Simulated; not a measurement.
## Bilayer GaSe: surface electronic structure

How far below the vacuum do the levels of bilayer GaSe lie, and where along the normal do they sit?

What experiments report for this system:
- Band energy, valence band maximum against Fermi level, 3 tetralayers: -1.3 eV (ARPES, 60 eV photons; MBE grown on bilayer graphene; 300 K; relative to Fermi level, so depends on doping and band alignment with the graphene substrate). “Tunable Quasiparticle Band Gap in Few Layer GaSe/graphene Van der Waals Heterostructures”, 2017, arxiv:1707.01288.

Calculated with an electronic-structure code; DFT, PBEsol, plane-wave PAW, default files, scalar-relativistic.

### 1. The starting structure

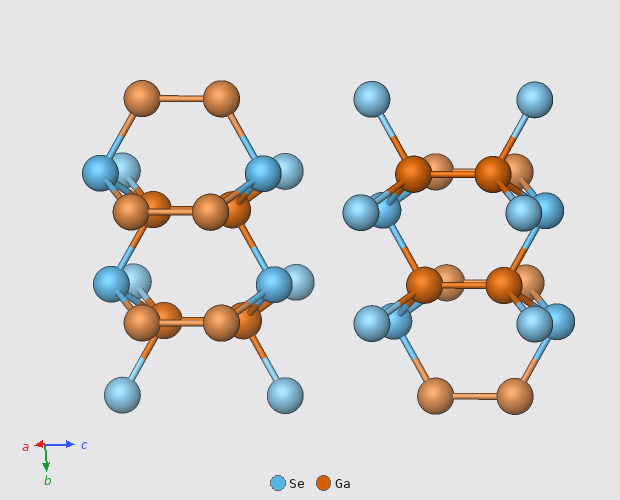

Start, viewed from the side, with the c axis across the page; selenium blue, gallium orange. 1×2×1 cells are drawn. Some periodic images of atoms are drawn too.

The cell holds 8 atoms: 4 Se and 4 Ga. Cell: a = 3.742 Å, b = 3.742 Å, c = 27.735 Å, α = 90.0°, β = 90.0°, γ = 120.0°. It derives from GaSe. How the cell was made: sheets cut from a layered crystal; 2 sheets; fields of 0 to 0.4 V/Å follow. Regions: L1, 1 atom (1 Se); L2, 1 atom (1 Ga); L3, 1 atom (1 Ga); rest, 5 atoms (3 Se and 2 Ga). Vacuum lies along c.

### 2. Relaxing the atoms

Levels and vacuum steps follow bond lengths, so the atoms are relaxed first. A dispersion term is on, which sets the spacing of the sheets.

input.yaml reads:

```yaml
crystal:
  lattice:
    - [3.742, 0.0, 0.0]
    - [-1.871, 3.240667061, 0.0]
    - [0.0, 0.0, 27.7352]
  atoms:
    - { symbol: Se, position: [0.333333333, 0.666666667, 0.729585509] }
    - { symbol: Ga, position: [0.666666667, 0.333333333, 0.685390298] }
    - { symbol: Ga, position: [0.666666667, 0.333333333, 0.601591588] }
    - { symbol: Se, position: [0.333333333, 0.666666667, 0.557396377] }
    - { symbol: Se, position: [0.666666667, 0.333333333, 0.442603623] }
    - { symbol: Ga, position: [0.333333333, 0.666666667, 0.398408412] }
    - { symbol: Ga, position: [0.333333333, 0.666666667, 0.314609702] }
    - { symbol: Se, position: [0.666666667, 0.333333333, 0.270414491] }
kpoints:
  mp_grid: { grid: [6, 6, 1] }
scf:
  occupations: { method: fermi_dirac, width: 0.02 }
  n_extra_bands: 8
hamiltonian:
  xc: pbesol
  pseudopotentials: { kind: paw }
  dispersion: d3bj
output:
  forces: true
  write_potential: true
  volumetric_format: []
relax:
  f_tol: 0.03
  max_steps: 45
```

Run with:

```console
$ dft run input.yaml --threads 4 --pin off --max-ram 11264MiB --backend cpu --events-out ev --progress --plain --runs-dir out
```

Numbers of over 12 decimals in the logs are rounded to 6 here.

Output:

```text
scf.n_extra_bands = 8 over 58 filled bands (N_el = 116.0): the run solves 66 bands
Engine: dft, x86_64-unknown-linux-gnu
Pseudopotentials: kind: paw
Pseudopotential: Se, paw, valence charge 16, recommended cutoff 420 eV (normal), Se.paw
Pseudopotential: Ga, paw, valence charge 13, recommended cutoff 420 eV (normal), Ga.paw
Functional definition: PBEsol
  exchange = pbesol_x
  correlation = pbesol_c
Crystal: 8 atoms, lattice volume = 336.333 Å³
Basis set: ecut = 420 eV, 6597 PW (Γ), exchange–correlation on 54×54×384 points (8 copies of the dense FFT grid, shifted against one another)
Bands: 66, of which v1, the nominal top of the filled ones, is band 58 counted from 1 (57 counted from 0)
Symmetry: 12 space group operations
Space group: P-3m1 (ITA 164), of the structure as read, at distance tolerance 7.0e-5 Å
k-points: 7 of 36
Non-local potential: Se, projectors of the file, l = 0: 2, l = 1: 2, l = 2: 3, l = 3: 1
Non-local potential: Ga, projectors of the file, l = 0: 2, l = 1: 2, l = 2: 3, l = 3: 1
PAW form: soft (Blöchl's): semilocal exchange-correlation on the pseudo side does not see the compensation charge
PAW frozen core: Se, regenerated for the run's functional, and the local potential with it (the file was generated under x = pbe(κ = 0.804, μ = 0.219515), c = pbe(β = 0.066725))
PAW frozen core: Ga, regenerated for the run's functional, and the local potential with it (the file was generated under x = pbe(κ = 0.804, μ = 0.219515), c = pbe(β = 0.066725))
PAW one-centre angular grid: Se, 590 points (default); XC on 64 Gauss nodes
PAW one-centre angular grid: Ga, 590 points (default); XC on 64 Gauss nodes
Initial density: superposition of atomic densities (neutral atoms: chi_scale 0, normalization atom), corrected by the library's trained network
Initial wavefunctions: pseudopotential atomic-orbital guess
Functional: x = pbesol(κ = 0.804, μ = 0.123457), c = pbesol(β = 0.046)
SCF iter   1: F=—  HF=-36675.754839 eV  |F-HF|=—  |Δ(HF+E_count)|=         —  Δρ=2.31e-3  dr2=3.75e-2  ethr=1.77e-3  ⟨swp⟩=7.4  Hψ=1956  notcnv=0
preconditioner: auto → Resta (q_TF=auto, 2.285 Å⁻¹)  ε∞=2.7  [insulator: Δε(μ)=1.820 eV  Ē_g=13.723 eV  σ=0.020 eV  W_gap=1.00  n_scr=86 (ndim 8)  ℏωp=17.7 eV  f_vac=0.443  D(μ)=0.00/eV (n_scr^D=0)  ε∞_Penn≈2.7  vacuum switching on, ρ_ref=1.4e-2 e/Å³]
SCF iter   2: F=—  HF=-36675.749750 eV  |F-HF|=—  |Δ(HF+E_count)|=   5.09e-3  Δρ=1.09e-3  dr2=1.34e-2  ethr=3.24e-5  ⟨swp⟩=3.1  Hψ=893  notcnv=0  defer=24
SCF iter   3: F=—  HF=-36675.748946 eV  |F-HF|=—  |Δ(HF+E_count)|=   8.05e-4  Δρ=6.23e-4  dr2=3.50e-3  ethr=1.15e-5  ⟨swp⟩=2.0  Hψ=538  notcnv=0  defer=24
SCF iter   4: F=—  HF=-36675.748881 eV  |F-HF|=—  |Δ(HF+E_count)|=   6.45e-5  Δρ=3.68e-4  dr2=6.18e-4  ethr=3.01e-6  ⟨swp⟩=2.0  Hψ=495  notcnv=0  defer=24
SCF iter   5: F=—  HF=-36675.748868 eV  |F-HF|=—  |Δ(HF+E_count)|=   1.28e-5  Δρ=1.02e-4  dr2=5.00e-5  ethr=5.33e-7  ⟨swp⟩=2.9  Hψ=682  notcnv=0  defer=24
SCF iter   6: F=-36675.748885 eV  HF=-36675.748885 eV  |F-HF|=4.31e-7  |Δ(HF+E_count)|=   1.64e-5  Δρ=2.03e-5  dr2=2.62e-6  ethr=1.94e-8  ⟨swp⟩=11.0  Hψ=4442  notcnv=0
SCF 1 converged in 6 iterations: F = -36675.748885 eV  dr2 = 2.62e-6
  greatest PAW one-centre occupation: 1.000 electrons in one spin orbital (limit 2), on the Se atom at site 4 (counted from 0), in its partial waves of l = 2
relax step   1: F+E_penalty+E_count = -36675.74888535 eV  Δ(F+E_penalty+E_count) = +0.000e0 eV  max|allowed force component| = 1.258e0 eV/Å  Δτ_max = 0.0000 Å  (6 SCF iters, dr2 threshold 2.25e-5 eV, accepted)
Initial density: handed on by an earlier stage of this run
Initial wavefunctions: those handed on with the density
iter 1 solved again at ethr=1.66e-4 eV; its pass at ethr=3.10e-3 eV (dr2=1.93e-1 eV) is discarded
SCF iter   1: F=—  HF=-36675.910203 eV  |F-HF|=—  |Δ(HF+E_count)|=         —  Δρ=1.08e-2  dr2=1.94e-1  ethr=1.66e-4  ⟨swp⟩=1.3  Hψ=1629  notcnv=0  defer=26
preconditioner: auto → Resta (q_TF=auto, 2.285 Å⁻¹)  ε∞=2.6  [insulator: Δε(μ)=1.532 eV  Ē_g=13.895 eV  σ=0.020 eV  W_gap=1.00  n_scr=86 (ndim 8)  ℏωp=17.7 eV  f_vac=0.453  D(μ)=0.00/eV (n_scr^D=0)  ε∞_Penn≈2.6  vacuum switching on, ρ_ref=1.4e-2 e/Å³]
SCF iter   2: F=—  HF=-36675.888261 eV  |F-HF|=—  |Δ(HF+E_count)|=   2.19e-2  Δρ=5.32e-3  dr2=6.43e-2  ethr=1.66e-4  ⟨swp⟩=2.0  Hψ=527  notcnv=0  defer=26
SCF iter   3: F=—  HF=-36675.884190 eV  |F-HF|=—  |Δ(HF+E_count)|=   4.07e-3  Δρ=2.76e-3  dr2=4.37e-2  ethr=5.54e-5  ⟨swp⟩=2.6  Hψ=544  notcnv=0  defer=26
SCF iter   4: F=—  HF=-36675.879754 eV  |F-HF|=—  |Δ(HF+E_count)|=   4.44e-3  Δρ=2.76e-4  dr2=4.22e-4  ethr=3.77e-5  ⟨swp⟩=2.1  Hψ=576  notcnv=0  defer=26
SCF iter   5: F=—  HF=-36675.879643 eV  |F-HF|=—  |Δ(HF+E_count)|=   1.10e-4  Δρ=1.87e-4  dr2=8.14e-5  ethr=3.63e-7  ⟨swp⟩=2.1  Hψ=826  notcnv=0  defer=26
SCF iter   6: F=-36675.879664 eV  HF=-36675.879665 eV  |F-HF|=6.97e-7  |Δ(HF+E_count)|=   2.11e-5  Δρ=3.96e-5  dr2=5.72e-6  ethr=7.01e-8  ⟨swp⟩=11.0  Hψ=4789  notcnv=0
SCF 2 converged in 6 iterations: F = -36675.879664 eV  dr2 = 5.72e-6
relax step   2: F+E_penalty+E_count = -36675.87966383 eV  Δ(F+E_penalty+E_count) = -1.308e-1 eV  max|allowed force component| = 1.335e-1 eV/Å  Δτ_max = 0.1930 Å  (6 SCF iters, dr2 threshold 9.89e-5 eV, accepted)
SCF iter   1: F=—  HF=-36675.888697 eV  |F-HF|=—  |Δ(HF+E_count)|=         —  Δρ=2.75e-3  dr2=1.33e-2  ethr=1.09e-4  ⟨swp⟩=4.7  Hψ=1019  notcnv=0  defer=26
preconditioner: auto → Resta (q_TF=auto, 2.285 Å⁻¹)  ε∞=2.6  [insulator: Δε(μ)=1.526 eV  Ē_g=13.842 eV  σ=0.020 eV  W_gap=1.00  n_scr=86 (ndim 8)  ℏωp=17.7 eV  f_vac=0.449  D(μ)=0.00/eV (n_scr^D=0)  ε∞_Penn≈2.6  vacuum switching on, ρ_ref=1.4e-2 e/Å³]
SCF iter   2: F=—  HF=-36675.887259 eV  |F-HF|=—  |Δ(HF+E_count)|=   1.44e-3  Δρ=1.32e-3  dr2=4.38e-3  ethr=1.15e-5  ⟨swp⟩=2.0  Hψ=597  notcnv=0  defer=26
SCF iter   3: F=—  HF=-36675.887060 eV  |F-HF|=—  |Δ(HF+E_count)|=   1.99e-4  Δρ=7.35e-4  dr2=3.43e-3  ethr=3.78e-6  ⟨swp⟩=2.1  Hψ=543  notcnv=0  defer=26
SCF iter   4: F=—  HF=-36675.886710 eV  |F-HF|=—  |Δ(HF+E_count)|=   3.50e-4  Δρ=8.92e-5  dr2=6.20e-5  ethr=2.96e-6  ⟨swp⟩=2.0  Hψ=516  notcnv=0  defer=26
SCF iter   5: F=—  HF=-36675.886776 eV  |F-HF|=—  |Δ(HF+E_count)|=   6.54e-5  Δρ=4.48e-5  dr2=4.97e-6  ethr=5.34e-8  ⟨swp⟩=2.0  Hψ=837  notcnv=0  defer=26
SCF iter   6: F=-36675.886777 eV  HF=-36675.886778 eV  |F-HF|=2.93e-7  |Δ(HF+E_count)|=   1.76e-6  Δρ=1.31e-5  dr2=5.18e-7  ethr=9.61e-10  ⟨swp⟩=10.1  Hψ=4301  notcnv=0
SCF 3 converged in 6 iterations: F = -36675.886777 eV  dr2 = 5.18e-7
relax step   3: F+E_penalty+E_count = -36675.88677726 eV  Δ(F+E_penalty+E_count) = -7.113e-3 eV  max|allowed force component| = 2.302e-2 eV/Å  Δτ_max = 0.0571 Å  (6 SCF iters, dr2 threshold 1.11e-6 eV, accepted)
iter 1 solved again at ethr=4.45e-10 eV; its pass at ethr=3.10e-3 eV (dr2=5.16e-7 eV) is discarded
SCF iter   1: F=—  HF=-36675.886781 eV  |F-HF|=—  |Δ(HF+E_count)|=         —  Δρ=1.30e-5  dr2=5.17e-7  ethr=4.45e-10  ⟨swp⟩=1.0  Hψ=1148  notcnv=0  defer=26
preconditioner: auto → Resta (q_TF=auto, 2.285 Å⁻¹)  ε∞=2.6  [insulator: Δε(μ)=1.528 eV  Ē_g=13.840 eV  σ=0.020 eV  W_gap=1.00  n_scr=86 (ndim 8)  ℏωp=17.7 eV  f_vac=0.449  D(μ)=0.00/eV (n_scr^D=0)  ε∞_Penn≈2.6  vacuum switching on, ρ_ref=1.4e-2 e/Å³]
SCF iter   2: F=—  HF=-36675.886778 eV  |F-HF|=—  |Δ(HF+E_count)|=   3.92e-6  Δρ=6.75e-6  dr2=1.71e-7  ethr=4.45e-10  ⟨swp⟩=2.0  Hψ=842  notcnv=0  defer=26
SCF iter   3: F=-36675.886778 eV  HF=-36675.886778 eV  |F-HF|=6.01e-8  |Δ(HF+E_count)|=   6.23e-8  Δρ=3.91e-6  dr2=6.04e-8  ethr=8.62e-11  ⟨swp⟩=8.3  Hψ=3051  notcnv=0
SCF 4 converged in 3 iterations: F = -36675.886778 eV  dr2 = 6.04e-8
relax step   4: F+E_penalty+E_count = -36675.88677765 eV  Δ(F+E_penalty+E_count) = -3.901e-7 eV  max|allowed force component| = 2.303e-2 eV/Å  Δτ_max = 0.0000 Å  (3 SCF iters, accepted)
NSCF: frozen V_eff on 7 k-points
the band table was solved once a step of the walk had ended and its energy, with any forces and stress, was formed, with the checks that follow a solve (2059 applications of the Hamiltonian). They found nothing against the state; the energy, forces and stress were not computed again (output.eigenvalues in the input reference)
SCF converged after 3 iterations
Free energy (F): -36675.886778 eV
Harris-Foulkes:  -36675.886778 eV  (|F-HF|=6.01e-8)
Internal energy: -36675.886778 eV  (E = F + TS)
E sigma→0 (E₀):  -36675.886778 eV
Fermi energy:    2.487205 eV
--- Per-component energies (eV) ---
  E_band       = -2475.217586
  E_kinetic    = 938.098897
  E_local      = -115741.297586  (includes V_loc(G=0)·N_el)
  E_nonlocal   = -668.048464
  E_hartree    = 57195.810731
  E_xc         = -687.695692
  E_vxc        = -624.974788  (∫ρ·V_xc dr)
  E_paw        = -15267.490468  (= ΣΔE_a)
  E_vpaw       = -770.593066  (= ΣTr[D̂ρ^β])
  E_aug_tail   = -0.002801  (compensation charges beyond the density's cutoff)
  E_ewald      = 37549.131224
  E_disp       = -1.878332  (pairwise vdW)
  E_core_change = 7.485713  (= ΣΔE_core)
  E_smearing   = -0.000000  (= −TS)
  E_closure    = 0.000000  (closes the sum)
  Σ components = -36675.886778   (vs F -36675.886778, Δ=0.00e0)
--- Forces (eV/Å), atoms counted from 1 ---
  atom   1  Se    -0.00000000    -0.00000000     0.01387770
  atom   2  Ga     0.00000000     0.00000000     0.01797068
  atom   3  Ga     0.00000000     0.00000000    -0.01617544
  atom   4  Se    -0.00000000    -0.00000000    -0.02303475
  atom   5  Se     0.00000000     0.00000000     0.02303475
  atom   6  Ga    -0.00000000    -0.00000000     0.01617544
  atom   7  Ga     0.00000000    -0.00000000    -0.01797068
  atom   8  Se    -0.00000000     0.00000000    -0.01387770
  max |Σ_I F_I| component: 4.63e-18 eV/Å
--- Band table (eV; the first three rows and the last of 7) ---
  k-point 0: bands = [... 54 lower, 0.8517, 0.9198, 0.9198, 1.7187, 3.2463, 3.8590, 4.2412, 4.3535, ... 4 higher]
  k-point 1: bands = [... 54 lower, 0.4554, 0.5529, 1.1316, 1.6749, 4.4492, 4.5373, 4.5912, 4.8227, ... 4 higher]
  k-point 2: bands = [... 54 lower, -0.1694, -0.0481, 0.6804, 0.8064, 3.5395, 3.9270, 3.9311, 4.2274, ... 4 higher]
  k-point 6: bands = [... 54 lower, -0.3973, -0.3973, 0.0355, 0.0355, 3.5734, 3.9855, 4.8021, 4.8021, ... 4 higher]
--- Relaxed structure (4 steps of the walk, 4 accepted, 0 SCFs on fresh bases) ---
  F+E_penalty+E_count = -36675.88677765 eV   max|allowed force component| = 2.303e-2 eV/Å
  atoms:
    - { symbol: Se, position: [0.333333, 0.666667, 0.724685] }
    - { symbol: Ga, position: [0.666667, 0.333333, 0.682761] }
    - { symbol: Ga, position: [0.666667, 0.333333, 0.595793] }
    - { symbol: Se, position: [0.333333, 0.666667, 0.553972] }
    - { symbol: Se, position: [0.666667, 0.333333, 0.446028] }
    - { symbol: Ga, position: [0.333333, 0.666667, 0.404207] }
    - { symbol: Ga, position: [0.333333, 0.666667, 0.317239] }
    - { symbol: Se, position: [0.666667, 0.333333, 0.275315] }
```

Run time: 19 s. Hardware: 4 threads of Intel Xeon at 2.50GHz (Skylake/Cascade Lake), shared host; peak memory 0.91 GiB.

The steps of the relaxation:

| step | energy less that of the first step (eV) | largest force component (eV/Å) |
| --- | --- | --- |
| 1 | 0.0000 | 1.2579 |
| 2 | -0.1308 | 0.1335 |
| 3 | -0.1379 | 0.0230 |
| 4 | -0.1379 | 0.0230 |

Forces are held to the 12 operations that the run works with; a distortion that breaks them can't arise in this run.

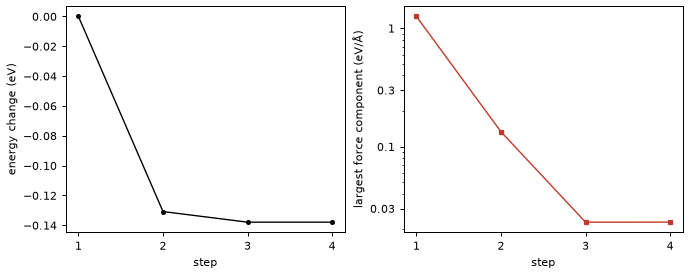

Energy and largest force along the relaxation.

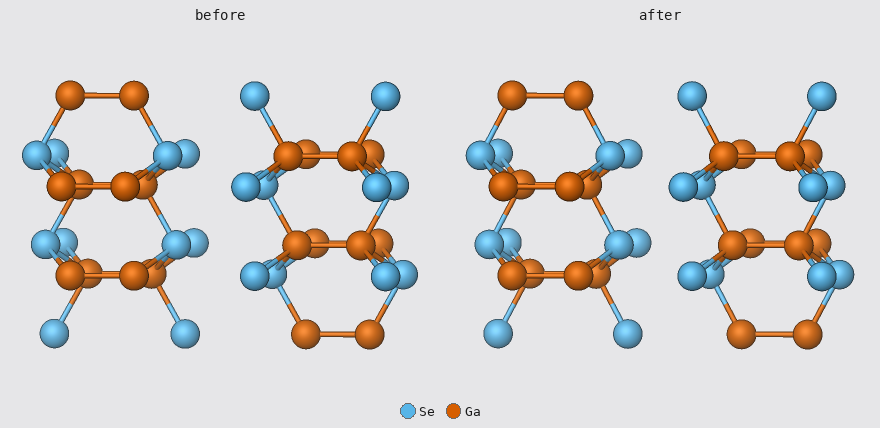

Before and after, at one scale.

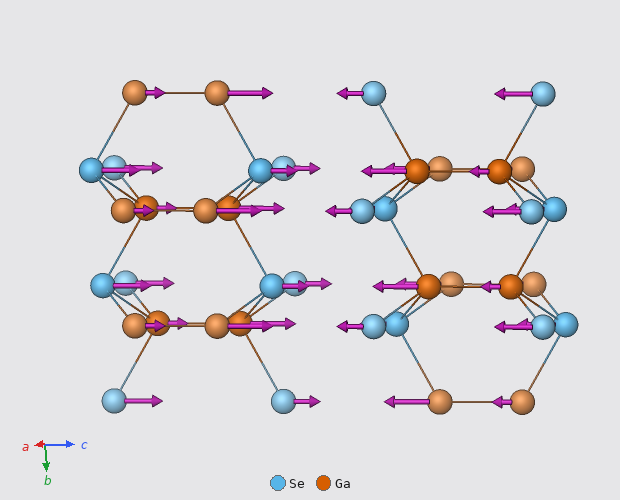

Displacements in the relaxation, exaggerated; the longest in the cell stands for 0.16 Å. 1×2×1 cells are drawn. Some periodic images of atoms are drawn too.

The atoms that moved most (Å):

| atom | dx | dy | dz | length |
| --- | --- | --- | --- | --- |
| Ga6 | 0.000 | 0.000 | 0.161 | 0.161 |
| Ga3 | 0.000 | 0.000 | -0.161 | 0.161 |
| Se8 | 0.000 | 0.000 | 0.136 | 0.136 |
| Se1 | 0.000 | 0.000 | -0.136 | 0.136 |
| Se4 | 0.000 | 0.000 | -0.095 | 0.095 |
| Se5 | 0.000 | 0.000 | 0.095 | 0.095 |
| Ga2 | 0.000 | 0.000 | -0.073 | 0.073 |
| Ga7 | 0.000 | 0.000 | 0.073 | 0.073 |

This step gave:

* free energy: -36675.8868 eV
* Fermi energy: 2.487 eV
* symmetry operations: 12
* gap on the k-mesh: 1.528 eV
* ionisation potential, upper face: 5.435 eV
* upper vacuum level less the lowest empty level (Kohn–Sham affinity): 3.907 eV
* ionisation potential, lower face: 5.435 eV

The relaxation ends 17 meV an atom lower, with a largest force component of 0.023 eV/Å.

### 3. Bands by layer

The main run: bands along the zone's path, each state's share in the top and middle regions, the DOS and the planar potential.

input.yaml reads:

```yaml
crystal:
  lattice:
    - [3.742, 0.0, 0.0]
    - [-1.871, 3.240667061, 0.0]
    - [0.0, 0.0, 27.7352]
  atoms:
    - { symbol: Se, position: [0.3333333333, 0.6666666667, 0.7246854666] }
    - { symbol: Ga, position: [0.6666666667, 0.3333333333, 0.6827612039] }
    - { symbol: Ga, position: [0.6666666667, 0.3333333333, 0.5957925062] }
    - { symbol: Se, position: [0.3333333333, 0.6666666667, 0.5539719069] }
    - { symbol: Se, position: [0.6666666667, 0.3333333333, 0.4460280931] }
    - { symbol: Ga, position: [0.3333333333, 0.6666666667, 0.4042074938] }
    - { symbol: Ga, position: [0.3333333333, 0.6666666667, 0.3172387961] }
    - { symbol: Se, position: [0.6666666667, 0.3333333333, 0.2753145334] }
kpoints:
  mp_grid: { grid: [12, 12, 1] }
scf:
  occupations: { method: fermi_dirac, width: 0.02 }
  n_extra_bands: 11
hamiltonian:
  xc: pbesol
  pseudopotentials: { kind: paw }
output:
  forces: true
  write_potential: true
  volumetric_format: []
  dos:
    projected: true
    de: 0.05
    e_range: [-30, 12]
    method: { smearing: { sigma: 0.12, scheme: gaussian } }
  eigenstates:
    kpoints:
      - [0.33333333, 0.33333333, 0.0]
      - [0.31666667, 0.31666667, 0.0]
      - [0.3, 0.3, 0.0]
      - [0.28333333, 0.28333333, 0.0]
      - [0.26666667, 0.26666667, 0.0]
      - [0.25, 0.25, 0.0]
      # [... 40 more points ...]
      - [0.36666667, 0.26666667, 0.0]
      - [0.35, 0.3, 0.0]
    e_range: [-8.0, 6.0]
    unfold:
      supercell_matrix: [[1, 0, 0], [0, 1, 0], [0, 0, 1]]
      layers:
        axis: 3
        edges: [0.131093, 0.360723, 0.414591, 0.585409, 0.639276, 0.868906]
```

Output:

```text
[...]
Crystal: 8 atoms, lattice volume = 336.333 Å³
Basis set: ecut = 420 eV, 6597 PW (Γ), exchange–correlation on 54×54×384 points (8 copies of the dense FFT grid, shifted against one another)
Bands: 69, of which v1, the nominal top of the filled ones, is band 58 counted from 1 (57 counted from 0)
Symmetry: 12 space group operations
[...]
k-points: 19 of 144
[...]
SCF iter   1: F=—  HF=-36674.042632 eV  |F-HF|=—  |Δ(HF+E_count)|=         —  Δρ=2.54e-3  dr2=5.05e-2  ethr=1.77e-3  ⟨swp⟩=7.2  Hψ=5469  notcnv=0  defer=2
[...]
SCF iter   8: F=-36674.034033 eV  HF=-36674.034033 eV  |F-HF|=3.96e-8  |Δ(HF+E_count)|=   1.46e-7  Δρ=2.83e-6  dr2=2.35e-8  ethr=8.62e-11  ⟨swp⟩=17.1  Hψ=11184  notcnv=0
SCF 1 converged in 8 iterations: F = -36674.034033 eV  dr2 = 2.35e-8
[...]
NSCF: frozen V_eff on 48 k-points
WARN: The output density's exchange-correlation potential varies sharply where the density is thin. Do not read a vacuum level from v_tot or v_xc, or from such a field of the output density. On a cell that repeats whose density bears no net charge and no dipole along the vacuum's axis use v_es (v_loc + v_h of the components); under efield.dipole_correction with no amplitude use v_es + v_field, which holds any externa [...]
SCF converged after 8 iterations
Free energy (F): -36674.034033 eV
[...]
Internal energy: -36674.034033 eV  (E = F + TS)
E sigma→0 (E₀):  -36674.034033 eV
Fermi energy:    2.529230 eV
[...]
--- Forces (eV/Å), atoms counted from 1 ---
  atom   1  Se     0.00000000    -0.00000000     0.09017640
  atom   2  Ga    -0.00000000     0.00000000     0.05735382
  atom   3  Ga    -0.00000000     0.00000000     0.01370725
  atom   4  Se     0.00000000    -0.00000000    -0.02015202
  atom   5  Se     0.00000000     0.00000000     0.02015202
  atom   6  Ga    -0.00000000    -0.00000000    -0.01370725
  atom   7  Ga    -0.00000000    -0.00000000    -0.05735382
  atom   8  Se     0.00000000     0.00000000    -0.09017640
  max |Σ_I F_I| component: 2.78e-17 eV/Å
--- Band table (eV; the first three rows and the last of 19) ---
  k-point 0: bands = [... 54 lower, 0.8467, 0.9149, 0.9149, 1.7160, 3.2439, 3.8566, 4.2395, 4.3518, ... 7 higher]
  k-point 1: bands = [... 54 lower, 0.7326, 0.8111, 1.0588, 1.7775, 3.7896, 4.2275, 4.6833, 4.8014, ... 7 higher]
  k-point 2: bands = [... 54 lower, 0.4507, 0.5482, 1.1290, 1.6722, 4.4465, 4.5354, 4.5893, 4.8209, ... 7 higher]
  k-point 18: bands = [... 54 lower, -0.3998, -0.3998, 0.0327, 0.0327, 3.5718, 3.9839, 4.7999, 4.7999, ... 7 higher]
```

Elapsed: 38 s, on 4 threads; peak memory 1.2 GiB; 2.3 min of CPU time.

This step gave:

- free energy: -36674.0340 eV
- Fermi energy: 2.529 eV
- gap on the k-mesh: 1.466 eV
- zero of energy: valence-band maximum
- share of occupied states in no projected shell: 0.003 of the occupied states in the window
- ionisation potential, upper face: 5.377 eV
- upper vacuum level less the lowest empty level (Kohn–Sham affinity): 3.910 eV
- ionisation potential, lower face: 5.377 eV

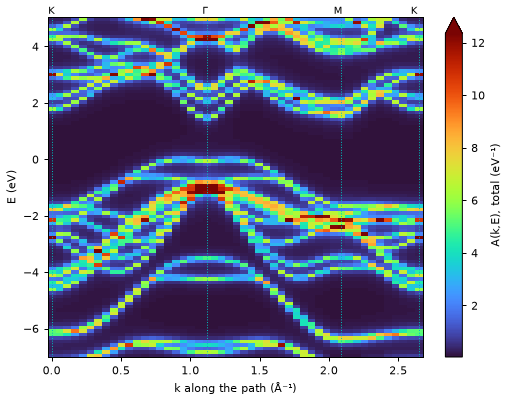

A(k,E), total over k along the path and E. Zero: valence-band maximum.

(Continued in part 2 of 4.)

[Logs are printed without paths, hosts, clocks, repeated set-up lines and the standing remarks that a program may print on its own settings, such as how far it seeks lower states.]

[Hosts, paths, dates, database ids (printed as entryN), source tags and the programs' standing remarks are cut or masked in the printed files.]

[Maps of the electrostatic potential energy from the program leave out the sawtooth potential of an applied field or a dipole correction, so their vacuum need not be flat; work functions include it.]
